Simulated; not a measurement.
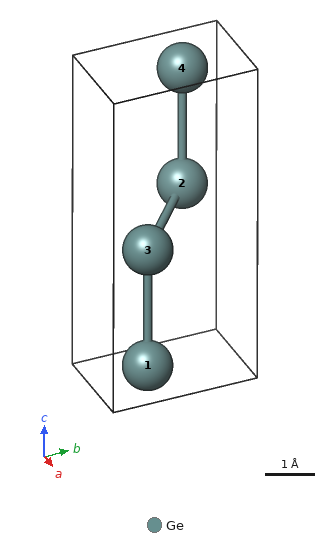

*The input geometry (ball-and-stick view of the cell of the calculation, seen slightly off an axis; atoms are numbered from 1 in the order of the input).*

Near neighbours in the crystal (not all of them lie inside the picture): Ge has 4 Ge at 2.44 to 2.47 Å.

Field-gradient calculation of Ge

The run: field-gradient calculation of Ge (P-1, 4 atoms in the cell). Method and program: DFT, PBE, PAW with the program's default frozen-core files, scalar-relativistic, no spin polarisation.

The structure derives from a Materials Project entry. It belongs to a series of runs on one base structure; here: equal xy, yz and zx shear strains of +1 %, PAW files. Figures and captions count atoms from 1; the log counts them from 0 in places.

The program's output
```
Engine: dft, x86_64-unknown-linux-gnu
Pseudopotentials: kind: paw
Pseudopotential: Ge, paw, valence charge 14, recommended cutoff 420 eV (normal), Ge.paw
Functional definition: PBE
  parameter kappa = 0.804
  parameter beta = 0.06672455060314922
  exchange = pbe_x(kappa = kappa, mu = beta*pi^2/3)
  correlation = pbe_c(beta = beta)
Crystal: 4 atoms, lattice volume = 91.326 Å³
Basis set: ecut = 420 eV, 1779 PW (Γ), exchange–correlation on 54×54×90 points (8 copies of the dense FFT grid, shifted against one another)
Bands: 34, of which v1, the nominal top of the filled ones, is band 28 counted from 1 (27 counted from 0)
Symmetry: 2 space group operations
Space group: P-1 (ITA 2), of the structure as read, at distance tolerance 4.5e-5 Å
k-points: 364 of 726
Non-local potential: Ge, projectors of the file, l = 0: 2, l = 1: 2, l = 2: 3, l = 3: 1
PAW form: soft (Blöchl's): semilocal exchange-correlation on the pseudo side does not see the compensation charge
PAW one-centre angular grid: Ge, 590 points (default); XC on 64 Gauss nodes
Initial density: superposition of atomic densities (neutral atoms: chi_scale 0, normalization atom), corrected by the library's trained network
Initial wavefunctions: pseudopotential atomic-orbital guess
Functional: x = pbe(κ = 0.804, μ = 0.2195149727645171), c = pbe(β = 0.06672455060314922)
SCF iter   1: F=—  HF=-17179.825629 eV  |F-HF|=—  |Δ(HF+E_count)|=         —  Δρ=1.15e-3  dr2=1.46e-3  ethr=1.77e-3  ⟨swp⟩=6.1  Hψ=48004  notcnv=0
preconditioner: auto → Kerker (q_TF=auto, 2.515 Å⁻¹)  [metal: Δε(μ)=0.097 eV  Ē_g=22.573 eV  σ=0.050 eV  W_gap=0.43  n_scr=22 (ndim 8)  ℏωp=29.1 eV  f_vac=0.071  D(μ)=0.12/eV (n_scr^D=0)]
SCF iter   2: F=—  HF=-17179.823948 eV  |F-HF|=—  |Δ(HF+E_count)|=   1.68e-3  Δρ=9.77e-4  dr2=8.54e-4  ethr=2.60e-6  ⟨swp⟩=2.0  Hψ=22592  notcnv=0  defer=1
SCF iter   3: F=—  HF=-17179.823782 eV  |F-HF|=—  |Δ(HF+E_count)|=   1.66e-4  Δρ=5.81e-4  dr2=4.22e-4  ethr=1.53e-6  ⟨swp⟩=2.0  Hψ=19299  notcnv=0  defer=1
SCF iter   4: F=—  HF=-17179.823837 eV  |F-HF|=—  |Δ(HF+E_count)|=   5.51e-5  Δρ=2.55e-4  dr2=5.16e-5  ethr=7.53e-7  ⟨swp⟩=2.0  Hψ=22212  notcnv=0  defer=1
SCF iter   5: F=—  HF=-17179.823702 eV  |F-HF|=—  |Δ(HF+E_count)|=   1.35e-4  Δρ=8.84e-5  dr2=4.94e-6  ethr=9.21e-8  ⟨swp⟩=2.0  Hψ=22111  notcnv=0  defer=1
SCF iter   6: F=—  HF=-17179.823704 eV  |F-HF|=—  |Δ(HF+E_count)|=   2.27e-6  Δρ=2.31e-5  dr2=3.00e-7  ethr=8.82e-9  ⟨swp⟩=2.0  Hψ=22228  notcnv=0  defer=1
SCF iter   7: F=—  HF=-17179.823704 eV  |F-HF|=—  |Δ(HF+E_count)|=   1.21e-7  Δρ=1.24e-5  dr2=1.04e-7  ethr=1.79e-10  ⟨swp⟩=10.1  Hψ=76779  notcnv=0
SCF iter   8: F=-17179.823704 eV  HF=-17179.823704 eV  |F-HF|=1.08e-8  |Δ(HF+E_count)|=   1.12e-8  Δρ=4.13e-6  dr2=1.15e-8  ethr=1.79e-10  ⟨swp⟩=7.4  Hψ=68958  notcnv=0
SCF 1 converged in 8 iterations: F = -17179.823704 eV  dr2 = 1.15e-8
  greatest PAW one-centre occupation: 0.998 electrons in one spin orbital (limit 2), on the Ge atom at site 2 (counted from 0), in its partial waves of l = 2
SCF converged after 8 iterations
Free energy (F): -17179.823704 eV
Harris-Foulkes:  -17179.823704 eV  (|F-HF|=1.08e-8)
Internal energy: -17179.822620 eV  (E = F + TS)
E sigma→0 (E₀):  -17179.823162 eV
Entropy (-TS):   -0.001085 eV (-0.271 meV/atom)
Fermi energy:    8.552588 eV
--- Per-component energies (eV) ---
  E_band       = -602.333829
  E_kinetic    = 445.971748
  E_local      = -9920.485111  (includes V_loc(G=0)·N_el)
  E_nonlocal   = 1674.292672
  E_hartree    = 4354.222197
  E_xc         = -302.323231
  E_vxc        = -258.510758  (∫ρ·V_xc dr)
  E_paw        = -8079.660057  (= ΣΔE_a)
  E_vpaw       = -1252.059439  (= ΣTr[D̂ρ^β])
  E_aug_tail   = 0.001382  (compensation charges beyond the density's cutoff)
  E_ewald      = -5351.842220
  E_smearing   = -0.001085  (= −TS)
  E_closure    = -0.000000  (closes the sum)
  Σ components = -17179.823704   (vs F -17179.823704, Δ=0.00e0)
--- Forces (eV/Å), atoms counted from 1 ---
  atom   1  Ge     0.01891157    -0.05802306     0.00819757
  atom   2  Ge    -0.13260026    -0.05556470     0.01058920
  atom   3  Ge     0.13260026     0.05556470    -0.01058920
  atom   4  Ge    -0.01891157     0.05802306    -0.00819757
  max |Σ_I F_I| component: 6.94e-18 eV/Å
--- Stress (GPa, compression-positive) ---
        2.967929      -0.698847      -0.487285
       -0.698847       2.964157      -0.487119
       -0.487285      -0.487119       2.858518
  P = ⅓ Tr σ = 2.9302 GPa (29.302 kbar)
--- PAW observables at the nuclei: V_zz in 10²¹ V/m², potentials from the cell's mean, atoms counted from 1 ---
  atom   1  Ge V_zz =    +0.811858   η = 0.6079   by run symmetry: allowed
            electrostatic potential = -4321.424136 V   contact ρ = 210253.760062 e/Å³
  atom   2  Ge V_zz =    -0.993566   η = 0.9056   by run symmetry: allowed
            electrostatic potential = -4321.424029 V   contact ρ = 210253.759742 e/Å³
  atom   3  Ge V_zz =    -0.993566   η = 0.9056   by run symmetry: allowed
            electrostatic potential = -4321.424029 V   contact ρ = 210253.759742 e/Å³
  atom   4  Ge V_zz =    +0.811858   η = 0.6079   by run symmetry: allowed
            electrostatic potential = -4321.424136 V   contact ρ = 210253.760062 e/Å³
--- Band table (eV; the first three rows and the last of 364) ---
  k-point 0: bands = ["-16.3676", "-16.3608", "-16.3297", "-16.3281", "-16.3195", "-16.3129", "-16.3012", "-16.3003", "-16.2498", "-16.2477", "-16.1257", "-16.1235", "-16.1111", "-16.0996", "-16.0908", "-16.0872", "-16.0740", "-16.0726", "-16.0468", "-16.0401", "-4.2578", "-2.2184", "0.9100", "7.0181", "7.0568", "8.3518", "8.4359", "8.5046", "8.6254", "8.6529", "10.7377", "10.8268", "11.2647", "13.0110"]
  k-point 1: bands = ["-16.3658", "-16.3589", "-16.3339", "-16.3293", "-16.3219", "-16.3134", "-16.2960", "-16.2956", "-16.2532", "-16.2514", "-16.1229", "-16.1210", "-16.1103", "-16.1005", "-16.0926", "-16.0908", "-16.0708", "-16.0702", "-16.0485", "-16.0419", "-4.1743", "-2.4830", "1.3434", "6.8243", "7.0923", "7.1310", "8.4410", "8.4764", "8.5266", "9.6778", "10.9139", "11.0049", "11.3585", "12.8191"]
  k-point 2: bands = ["-16.3604", "-16.3537", "-16.3425", "-16.3364", "-16.3209", "-16.3150", "-16.2857", "-16.2854", "-16.2620", "-16.2608", "-16.1158", "-16.1151", "-16.1081", "-16.1034", "-16.0980", "-16.0972", "-16.0660", "-16.0626", "-16.0530", "-16.0469", "-3.9270", "-3.0131", "2.3753", "5.2208", "7.3050", "7.3439", "8.0539", "8.0917", "8.7897", "9.6804", "11.3224", "11.4199", "12.3660", "12.4640"]
  k-point 363: bands = ["-16.3781", "-16.3770", "-16.3609", "-16.3555", "-16.3006", "-16.2779", "-16.2527", "-16.2386", "-16.2216", "-16.2020", "-16.1807", "-16.1669", "-16.1620", "-16.1278", "-16.1139", "-16.1112", "-16.0467", "-16.0443", "-16.0254", "-16.0234", "-2.5015", "-0.9288", "0.1505", "2.0953", "4.1691", "5.2565", "6.2382", "6.5957", "9.7266", "10.2434", "11.8348", "11.9517", "13.3799", "13.9107"]
```

File rho_z.tsv
```
# z_ang	rho[e/angstrom^3]
# format = dft-planar-average/11
# lattice	3.997585843	0.019987929	0.019987929
# lattice	-1.981482867	3.452016929	0.007316090
# lattice	0.032996890	0.032996890	6.599377950
# sites	4
# site	32	2.006638486	1.166073141	0.430873105
# site	32	0.030114027	2.326581253	3.726338134
# site	32	2.018985839	1.178420495	2.900343835
# site	32	0.042461380	2.338928607	6.195808864
0.000000	7.824869e-1
0.146657	9.621555e-1
0.293313	1.336083e0
0.439970	1.456327e0
0.586626	1.109886e0
0.733283	6.364598e-1
0.879939	3.409303e-1
1.026596	2.094046e-1
1.173252	1.509322e-1
1.319909	1.219293e-1
1.466565	1.070508e-1
1.613222	1.010816e-1
1.759878	1.030248e-1
1.906535	1.132554e-1
2.053191	1.339754e-1
2.199848	1.748846e-1
2.346504	2.611608e-1
2.493161	4.623145e-1
2.639817	8.613342e-1
2.786474	1.328639e0
2.933130	1.455682e0
3.079787	1.149211e0
3.226443	8.296893e-1
3.373100	8.296893e-1
3.519756	1.149211e0
3.666413	1.455682e0
3.813069	1.328639e0
3.959726	8.613342e-1
4.106382	4.623145e-1
4.253039	2.611608e-1
4.399695	1.748846e-1
4.546352	1.339754e-1
4.693008	1.132554e-1
4.839665	1.030248e-1
4.986321	1.010816e-1
5.132978	1.070508e-1
5.279634	1.219293e-1
5.426291	1.509322e-1
5.572947	2.094046e-1
5.719604	3.409303e-1
5.866260	6.364598e-1
6.012917	1.109886e0
6.159573	1.456327e0
6.306230	1.336083e0
6.452886	9.621555e-1
```

File v_z.tsv
```
# z_ang	v_es[eV]	v_tot[eV]
# format = dft-planar-average/11
# xc	pbe
# density_cutoff_ev	1680
# datasets	Ge=:simpson_from_first_knot:soft
# lattice	3.997585843	0.019987929	0.019987929
# lattice	-1.981482867	3.452016929	0.007316090
# lattice	0.032996890	0.032996890	6.599377950
# sites	4
# site	32	2.006638486	1.166073141	0.430873105
# site	32	0.030114027	2.326581253	3.726338134
# site	32	2.018985839	1.178420495	2.900343835
# site	32	0.042461380	2.338928607	6.195808864
0.000000	-1.258039e0	-1.303492e1
0.146657	-1.030645e0	-1.270403e1
0.293313	-3.204236e-1	-1.174346e1
0.439970	7.881430e-1	-1.025283e1
0.586626	2.020424e0	-8.487391e0
0.733283	3.329411e0	-6.516546e0
0.879939	4.775582e0	-4.298245e0
1.026596	6.328467e0	-1.964923e0
1.173252	7.906633e0	2.573999e-1
1.319909	9.227741e0	2.062100e0
1.466565	1.000700e1	3.104788e0
1.613222	1.030512e1	3.442821e0
1.759878	1.020730e1	3.340917e0
1.906535	9.687631e0	2.688117e0
2.053191	8.624046e0	1.237262e0
2.199848	7.125992e0	-8.240301e-1
2.346504	5.541190e0	-3.132474e0
2.493161	4.036450e0	-5.433758e0
2.639817	2.658835e0	-7.533279e0
2.786474	1.399875e0	-9.391772e0
2.933130	2.014233e-1	-1.104959e1
3.079787	-7.371879e-1	-1.229950e1
3.226443	-1.201825e0	-1.295092e1
3.373100	-1.201825e0	-1.295092e1
3.519756	-7.371879e-1	-1.229950e1
3.666413	2.014233e-1	-1.104959e1
3.813069	1.399875e0	-9.391772e0
3.959726	2.658835e0	-7.533279e0
4.106382	4.036450e0	-5.433758e0
4.253039	5.541190e0	-3.132474e0
4.399695	7.125992e0	-8.240301e-1
4.546352	8.624046e0	1.237262e0
4.693008	9.687631e0	2.688117e0
4.839665	1.020730e1	3.340917e0
4.986321	1.030512e1	3.442821e0
5.132978	1.000700e1	3.104788e0
5.279634	9.227741e0	2.062100e0
5.426291	7.906633e0	2.573999e-1
5.572947	6.328467e0	-1.964923e0
5.719604	4.775582e0	-4.298245e0
5.866260	3.329411e0	-6.516546e0
6.012917	2.020424e0	-8.487391e0
6.159573	7.881430e-1	-1.025283e1
6.306230	-3.204236e-1	-1.174346e1
6.452886	-1.030645e0	-1.270403e1
```

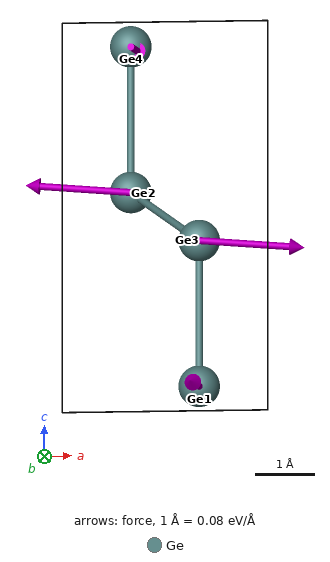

*Forces on the atoms as pink arrows (ball-and-stick view of the cell of the calculation, along the b axis; atoms are numbered from 1 in the order of the input).*

The largest act on Ge2, Ge3 (0.14 eV/Å); Ge1, Ge4 (0.06 eV/Å). The geometry is not a stationary point of this energy.

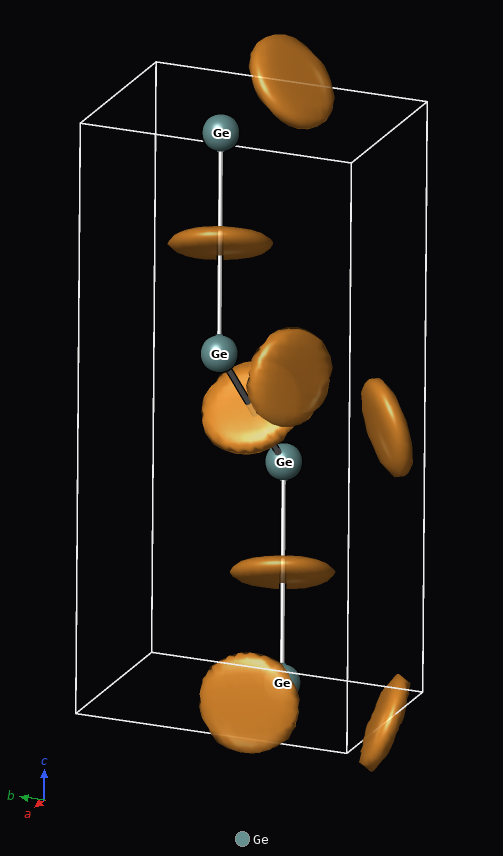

*Isosurface of the ELF at 0.7 (orange), seen at an oblique angle. Core shells and regions of very low density are left out. Sticks mark near contacts. The outline is the cell set on symmetry axes.*

Along the contacts the grid gives the following. Ge–Ge (2.44 Å): the ELF peaks at about 0.75 between the atoms, which marks localised, shared-pair bonding. In a PAW calculation such maps are meaningful between the atoms, not at the nuclei.

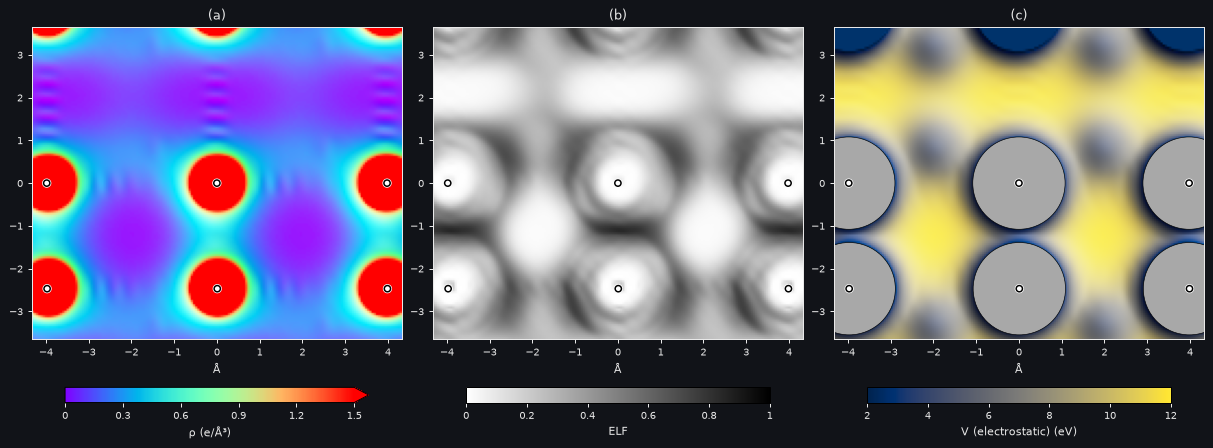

*(a) valence charge density (pseudo); (b) electron localisation function; (c) electrostatic potential energy of an electron on the (010) plane of the conventional cell. Circles mark the nuclei in the plane (Ge). Grey discs, where drawn, cover atomic cores.*

Atoms in the plane: Ge. The density dies away to nearly zero in the voids. Outside the cores the potential energy rises away from the atoms and is highest about 2.3 Å from the nearest atoms; outside the discs it spans about 9 eV, and its zero is arbitrary.

This output came from the following input.

The input
```yaml
crystal:
  lattice:
    - [3.9975858431, 0.0199879292, 0.0199879292]
    - [-1.9814828671, 3.4520169294, 0.0073160899]
    - [0.0329968898, 0.0329968898, 6.59937795]
  atoms:
    - { symbol: Ge, position: [0.6666666667, 0.3333333333, 0.06290125] }
    - { symbol: Ge, position: [0.3333333333, 0.6666666667, 0.56290125] }
    - { symbol: Ge, position: [0.6666666667, 0.3333333333, 0.43709875] }
    - { symbol: Ge, position: [0.3333333333, 0.6666666667, 0.93709875] }
kpoints:
  mp_grid: { grid: [11, 11, 6] }
scf:
  occupations: { method: fermi_dirac, width: 0.05 }
hamiltonian:
  xc: pbe
  pseudopotentials: { kind: paw }
output:
  forces: true
  stress: true
  eigenvalues: true
  efg: { contact_densities: true }
  write_density: true
  write_potential: true
  elf: true
  volumetric_format: npy
```

Run as:
```bash
dft run input.yaml --threads 1 --pin off --max-ram 4096MiB --backend cpu --events-out ev --progress --plain --runs-dir out
```

Summary

| quantity | value |
| --- | --- |
| outcome | converged |
| space group (tolerance 0.01 Å) | P-1 (2) |
| electrons treated | 56 |
| free energy | −17179.8237 eV |
| Fermi energy | 8.553 eV |
| pressure | 2.93 GPa |
| field gradient V_zz (10²¹ V/m²) | Ge 0.81, Ge −0.99, Ge −0.99, Ge 0.81 |
| largest force (length of the vector) | 0.144 eV/Å |
| hardware | 1 thread of AMD EPYC (Zen 3), 32 GiB of memory available, shared host |
| wall time | 83 s |
| peak memory | 0.98 GiB |
